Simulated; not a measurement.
## Sensitivity of the G0W0 gap of LiPS3 (C2/m)

Aim: change settings of a G0W0 run on LiPS3 (C2/m) and see what moves.

Program: an electronic-structure code. Level of theory: G0W0 on PBE, plane waves, PAW; PAW set soft_1. Results are calculated unless marked as measured.

### Step 1. The starting structure

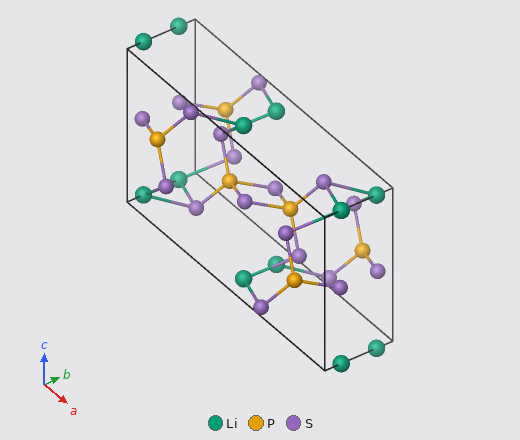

Start, viewed slightly off an axis; lithium teal, phosphorus orange, sulfur purple. This picture shows the conventional cell, with its axes. Bonds to atoms that aren't drawn are left out. Some periodic images of atoms are drawn too.

Geometry: measured cell, ions relaxed with PBE. The runs that relaxed it are not among those shown.

### Step 2. The base run: 2×2×2 mesh, 165 empty bands, screening to 50 eV, PAW set soft_1 files

Now the one-shot GW correction: screening in the RPA, then the self-energy of the levels asked for. This step takes PAW set soft_1 files.

input.yaml reads:

```yaml
crystal:
  lattice:
    - [5.5578, -3.5035, 0.0]
    - [5.5578, 3.5035, 0.0]
    - [-3.7957895619, 0.0, 5.3074392707]
  atoms:
    - { symbol: Li, position: [0.7591184309, 0.2408815691, 0.0] }
    - { symbol: Li, position: [0.2408815691, 0.7591184309, 0.0] }
    - { symbol: P, position: [0.1535229576, 0.1535229576, 0.5780140654] }
    - { symbol: P, position: [0.8464770424, 0.8464770424, 0.4219859346] }
    - { symbol: S, position: [0.2240344925, 0.7759655075, 0.5] }
    - { symbol: S, position: [0.7759655075, 0.2240344925, 0.5] }
    - { symbol: S, position: [0.197106774, 0.197106774, 0.3187113102] }
    - { symbol: S, position: [0.802893226, 0.802893226, 0.6812886898] }
    - { symbol: S, position: [0.3227742362, 0.3227742362, 0.940813349] }
    - { symbol: S, position: [0.6772257638, 0.6772257638, 0.059186651] }
kpoints:
  mp_grid: { grid: [2, 2, 2] }
hamiltonian:
  xc: pbe
  pseudopotentials: { kind: paw, paw: { folder: soft_1 } }
scf:
  occupations: { method: fixed }
gw:
  n_empty_bands: 165
  ecut_chi: 50
  qp_bands: [v3, c3]
  qp_kpoints: band_edges
  screening: { model: contour_deformation }
```

Command:

```
$ dft run input.yaml --threads 2 --pin off --max-ram 92160MiB --backend cuda --events-out ev --progress --plain --runs-dir out --devices 1 --max-vram 13GiB
```

Numbers of over 12 decimals in the logs are rounded to 6 here.

The program printed:

```text
GPUs: using 1 of 1 available (devices: 1).
Engine: dft, x86_64-unknown-linux-gnu
Pseudopotentials: kind: paw
Pseudopotential: Li, paw, valence charge 3, recommended cutoff 420 eV (normal), soft_1/Li.paw
Pseudopotential: P, paw, valence charge 5, recommended cutoff 420 eV (normal), soft_1/P.paw
Pseudopotential: S, paw, valence charge 6, recommended cutoff 420 eV (normal), soft_1/S.paw
Functional definition: PBE
  parameter kappa = 0.804
  parameter beta = 0.066725
  exchange = pbe_x(kappa = kappa, mu = beta*pi^2/3)
  correlation = pbe_c(beta = beta)
device memory: the entry about to start is reckoned to put 1.9 GiB on a device that reports 40.8 GiB free (of which the cap on the GPU budget leaves the run 13.0 GiB)
GPU FFT provider: cuFFT
GPU libraries: cuBLAS 13.8.2, cuFFT 12.4.0, cuSOLVER 12.3.4
Crystal: 10 atoms, lattice volume = 206.690 Å³
Basis set: ecut = 420 eV, 3981 PW (Γ)
Bands: 36, of which v1, the nominal top of the filled ones, is band 26 counted from 1 (25 counted from 0)
Symmetry: 4 space group operations
Space group: C2/m (ITA 12), of the structure as read, at distance tolerance 5.9e-5 Å
k-points: 6 of 8
Non-local potential: Li, projectors of the file, l = 0: 3, l = 1: 2, l = 2: 1
Non-local potential: P, projectors of the file, l = 0: 2, l = 1: 2, l = 2: 1
Non-local potential: S, projectors of the file, l = 0: 2, l = 1: 2, l = 2: 1
PAW form: soft (Blöchl's): semilocal exchange-correlation on the pseudo side does not see the compensation charge
PAW one-centre angular grid: Li, 110 points (default); XC on 96 Gauss nodes
PAW one-centre angular grid: P, 110 points (default); XC on 64 Gauss nodes
PAW one-centre angular grid: S, 110 points (default); XC on 64 Gauss nodes
Initial density: superposition of atomic densities (chi_scale 0.1, normalization cell, long waves kept (reshape's long-wave potential 0.03 eV rms))
Initial wavefunctions: pseudopotential atomic-orbital guess
GPU buffer pool allocated for 91125 grid points (all kernels)
GPU transforms: local potential and band sums: pruned to the plane-wave sphere, on 45×45×45
Functional: x = pbe(κ = 0.804, μ = 0.219515), c = pbe(β = 0.066725)
SCF iter   1: F=—  HF=-7340.619630 eV  |F-HF|=—  |Δ(HF+E_count)|=         —  Δρ=4.46e-2  dr2=6.24e0  ethr=3.10e-3  ⟨swp⟩=5.2  Hψ=1047  notcnv=0  defer=42
preconditioner: auto → Resta (q_TF=auto, 2.168 Å⁻¹)  ε∞=4.0  [insulator: Δε(μ)=2.622 eV  Ē_g=10.392 eV  n_scr=34 (ndim 8)  ℏωp=17.9 eV  f_vac=0.000  ε∞_Penn≈4.0]
SCF iter   2: F=—  HF=-7339.077976 eV  |F-HF|=—  |Δ(HF+E_count)|=    1.54e0  Δρ=2.23e-2  dr2=1.25e0  ethr=3.10e-3  ⟨swp⟩=3.0  Hψ=417  notcnv=0  defer=38
SCF iter   3: F=—  HF=-7338.759098 eV  |F-HF|=—  |Δ(HF+E_count)|=   3.19e-1  Δρ=5.22e-3  dr2=8.02e-2  ethr=2.40e-3  ⟨swp⟩=3.7  Hψ=351  notcnv=0  defer=46
[...]
NSCF: frozen V_eff on 1 k-points
device memory: the entry about to start is reckoned to put 0.8 GiB on a device that reports 39.6 GiB free (of which the cap on the GPU budget leaves the run 13.0 GiB)
NSCF: frozen V_eff on 1 k-points
SCF converged after 9 iterations
Free energy (F): -7338.756914 eV
Harris-Foulkes:  -7338.756914 eV  (|F-HF|=7.02e-9)
Internal energy: -7338.756914 eV  (E = F + TS)
E sigma→0 (E₀):  -7338.756914 eV
Fermi energy:    3.829026 eV
--- Per-component energies (eV) ---
  E_band       = -259.818621
  E_kinetic    = 810.510146
  E_local      = -1404.466832  (includes V_loc(G=0)·N_el)
  E_nonlocal   = 230.144024
  E_hartree    = 427.492773
  E_xc         = -698.474842
  E_vxc        = -642.851954  (∫ρ·V_xc dr)
  E_paw        = -4815.158393  (= ΣΔE_a)
  E_vpaw       = -108.139070  (= ΣTr[D̂ρ^β])
  E_aug_tail   = 0.000510  (compensation charges beyond the density's cutoff)
  E_ewald      = -1888.804300
  E_smearing   = -0.000000  (= −TS)
  E_closure    = 0.000000  (closes the sum)
  Σ components = -7338.756914   (vs F -7338.756914, Δ=0.00e0)
--- Band table (eV; the first three rows and the last of 6) ---
  k-point 0: bands = [... 22 lower, 3.0333, 3.3005, 3.3950, 3.8290, 5.9411, 6.4922, 6.7897, 7.6491, ... 6 higher]
  k-point 1: bands = [... 22 lower, 3.0962, 3.1006, 3.1282, 3.1358, 5.5516, 6.4368, 6.5952, 7.7750, ... 6 higher]
  k-point 2: bands = [... 22 lower, 2.7932, 3.0971, 3.2192, 3.3284, 5.7719, 6.7121, 6.9472, 7.6095, ... 6 higher]
  k-point 5: bands = [... 22 lower, 3.0947, 3.1070, 3.1576, 3.3236, 6.2691, 6.5589, 7.3020, 7.6369, ... 6 higher]
--- G₀W₀: contour deformation, 6 samples at zero and on the imaginary axis and 1 off it, 8 q-points, 165 empty bands' worth ---
  eigenvalues of the whole cell's RPA ε∞ on this k-mesh (on a slab, of 1 + 4πα/V) = 4.6267, 4.9315, 6.4310; static W/v taken at q = 0 is 0.189165
  gw.qp_kpoints: band_edges: 6 of 6 stored k-points solved, in 1 pass; an edge of the gap read off the rows below is read off those points alone
    ik  band        ε_KS         Σx   Σc(E_QP)       V_xc       Z   E_QP_lin       E_QP  E_QP is
     0    24      3.3005   -18.1144     2.4941   -15.3003  0.7511     2.9785     2.9805  root
     0    25      3.3950   -17.7771     2.4627   -14.9670  0.7500     3.0451     3.0475  root
     0    26      3.8290   -18.4675     2.6725   -15.4405  0.7521     3.4721     3.4745  root
     0    27      5.9411   -10.1780    -3.6022   -14.7616  0.7584     6.9471     6.9225  root
     0    28      6.4922    -9.1113    -3.5658   -13.6042  0.7693     7.4378     7.4192  root
     0    29      6.7897   -10.2231    -4.0026   -15.3137  0.7679     7.9054     7.8776  root
     1    24      3.1006   -17.8708     2.8247   -14.5900  0.7421     2.6394     2.6446  root
     1    25      3.1282   -17.8922     2.6136   -14.9008  0.7477     2.7474     2.7505  root
[...]
5    26      3.3236   -18.2382     2.7758   -15.0661  0.7478     2.9239     2.9272  root
     5    27      6.2691    -9.8887    -3.7799   -14.6897  0.7564     7.3199     7.2902  root
     5    28      6.5589    -8.8228    -3.7217   -13.4805  0.7743     7.5130     7.4950  root
     5    29      7.3020    -9.2298    -3.8291   -14.0684  0.7585     8.3401     8.3115  root
```

Run time: 6.4 s. Hardware: 1 × NVIDIA H100 80GB HBM3 (shared by 6 runs) with 2 threads of AMD EPYC 7R13 (Zen 3), shared host; peak memory 1.1 GiB; 6.3 s of CPU time.

This step gave:

```yaml
bands_summed: 191
rpa_eps_infinity_on_this_mesh_eigenvalues: 4.627, 4.932, 6.431
plane_waves_in_the_screening_matrix: 171
q_points_in_the_mesh: 8
g0w0_gap_on_the_mesh: 3.054 eV
k_of_the_valence_top: 0, 0, 0
k_of_the_conduction_bottom: 0, 0, -0.5
starting_gap_on_the_mesh: 1.723 eV
z_at_the_valence_top: 0.7521
z_at_the_conduction_bottom: 0.7640
least_direct_g0w0_gap_on_the_computed_points: 3.448 eV
```

The gap on the mesh goes from 1.72 eV to 3.05 eV, a correction of +1.33 eV. Between the two edge states, bare exchange in place of the xc potential would open the gap by 7.70 eV, and correlation takes back 6.37 eV.

### Step 3. Variant: fewer bands

input.yaml: that of step 2 with these lines changed.

```diff
@@ -24,4 +24,4 @@
 gw:
-  n_empty_bands: 165
-  ecut_chi: 50
+  n_empty_bands: 93
+  ecut_chi: 60
   qp_bands: [v3, c3]
```

The program printed:

```text
GPUs: using 1 of 1 available (devices: 1).
[...]
GPU FFT provider: cuFFT
GPU libraries: cuBLAS 13.8.2, cuFFT 12.4.0, cuSOLVER 12.3.4
Crystal: 10 atoms, lattice volume = 206.690 Å³
Basis set: ecut = 420 eV, 3981 PW (Γ)
Bands: 36, of which v1, the nominal top of the filled ones, is band 26 counted from 1 (25 counted from 0)
[... 1 set-up line left out ...]
[...]
k-points: 6 of 8
[...]
GPU buffer pool allocated for 91125 grid points (all kernels)
[...]
SCF iter   1: F=—  HF=-7340.619630 eV  |F-HF|=—  |Δ(HF+E_count)|=         —  Δρ=4.46e-2  dr2=6.24e0  ethr=3.10e-3  ⟨swp⟩=5.2  Hψ=1047  notcnv=0  defer=42
[...]
SCF iter   9: F=-7338.756914 eV  HF=-7338.756914 eV  |F-HF|=7.02e-9  |Δ(HF+E_count)|=   1.82e-7  Δρ=1.93e-6  dr2=1.12e-8  ethr=1.92e-10  ⟨swp⟩=16.7  Hψ=1257  notcnv=0
SCF 1 converged in 9 iterations: F = -7338.756914 eV  dr2 = 1.12e-8
[...]
NSCF: frozen V_eff on 6 k-points
[...]
G₀W₀ screening: q 1/6
[... further progress lines ...]
[...]
SCF converged after 9 iterations
Free energy (F): -7338.756914 eV
[...]
Internal energy: -7338.756914 eV  (E = F + TS)
E sigma→0 (E₀):  -7338.756914 eV
Fermi energy:    3.829026 eV
[...]
--- Band table (eV; the first three rows and the last of 6) ---
  k-point 0: bands = [... 22 lower, 3.0333, 3.3005, 3.3950, 3.8290, 5.9411, 6.4922, 6.7897, 7.6491, ... 6 higher]
  k-point 1: bands = [... 22 lower, 3.0962, 3.1006, 3.1282, 3.1358, 5.5516, 6.4368, 6.5952, 7.7750, ... 6 higher]
  k-point 2: bands = [... 22 lower, 2.7932, 3.0971, 3.2192, 3.3284, 5.7719, 6.7121, 6.9472, 7.6095, ... 6 higher]
  k-point 5: bands = [... 22 lower, 3.0947, 3.1070, 3.1576, 3.3236, 6.2691, 6.5589, 7.3020, 7.6369, ... 6 higher]
[...]
0    24      3.3005   -18.1144     2.6374   -15.3003  0.7501     3.1232     3.1238  root
     0    25      3.3950   -17.7771     2.6065   -14.9670  0.7490     3.1906     3.1914  root
     0    26      3.8290   -18.4675     2.8134   -15.4405  0.7508     3.6145     3.6154  root
     0    27      5.9411   -10.1780    -3.4187   -14.7616  0.7580     7.1451     7.1060  root
     0    28      6.4922    -9.1113    -3.3658   -13.6042  0.7697     7.6475     7.6193  root
     0    29      6.7897   -10.2231    -3.8107   -15.3137  0.7677     8.1114     8.0696  root
     1    24      3.1006   -17.8708     2.9663   -14.5900  0.7409     2.7838     2.7862  root
     1    25      3.1282   -17.8922     2.7569   -14.9008  0.7467     2.8926     2.8938  root
[...]
5    26      3.3236   -18.2382     2.9138   -15.0661  0.7467     3.0639     3.0653  root
     5    27      6.2691    -9.8887    -3.5969   -14.6897  0.7561     7.5194     7.4732  root
     5    28      6.5589    -8.8228    -3.5265   -13.4805  0.7747     7.7180     7.6901  root
     5    29      7.3020    -9.2298    -3.6341   -14.0684  0.7588     8.5499     8.5066  root
```

The job ended after 7.9 s (1 × NVIDIA H100 80GB HBM3 (shared by 6 runs) with 2 threads; peak memory 1.1 GiB).

Against the base:

```tsv
setting	base	variant
empty bands	165	93
screening cutoff (eV)	50	60
```

```tsv
quantity	variant	base
starting gap on the mesh	1.723	1.723
G0W0 gap on the mesh	3.103	3.054
least direct G0W0 gap on the computed points	3.491	3.448
Z at the valence top	0.751	0.752
Z at the conduction bottom	0.764	0.764
```

### Step 4. Outcome

```json
{"base": "3.05 eV, 6.4 s", "fewer bands": "3.10 eV, 7.9 s"}
```

Fewer bands: the gap moves by +0.05 eV; such settings are too crude to quote. The variant differs from the base in empty bands and screening cutoff together, so the change can't be laid to one of them. All runs here use a coarse mesh and modest cutoffs; they test settings and are not final values. The 2×2×2 mesh is coarse for this cell (its supercell is 13 Å along the shortest edge). The RPA ε∞ on it, from the PBE start, is 4.63, 4.93 and 6.43; such meshes misread the long-range screening, most where the gap is narrow.

[Paths, hosts, dates, memory and timing lines, banners, echoed tables and standing remarks are left out of the program output.]

[Logs are printed without paths, hosts, clocks, repeated set-up lines and the standing remarks that a program may print on its own settings, such as how far it seeks lower states.]

[Runs of the session that timed out or met a known fault of the program may be left out.]

[Cells called generated may have been cut or substituted from an entry of the Crystallography Open Database or the Materials Project.]

[Hosts, paths, dates, database ids (printed as entryN), source tags and the programs' standing remarks are cut or masked in the printed files.]
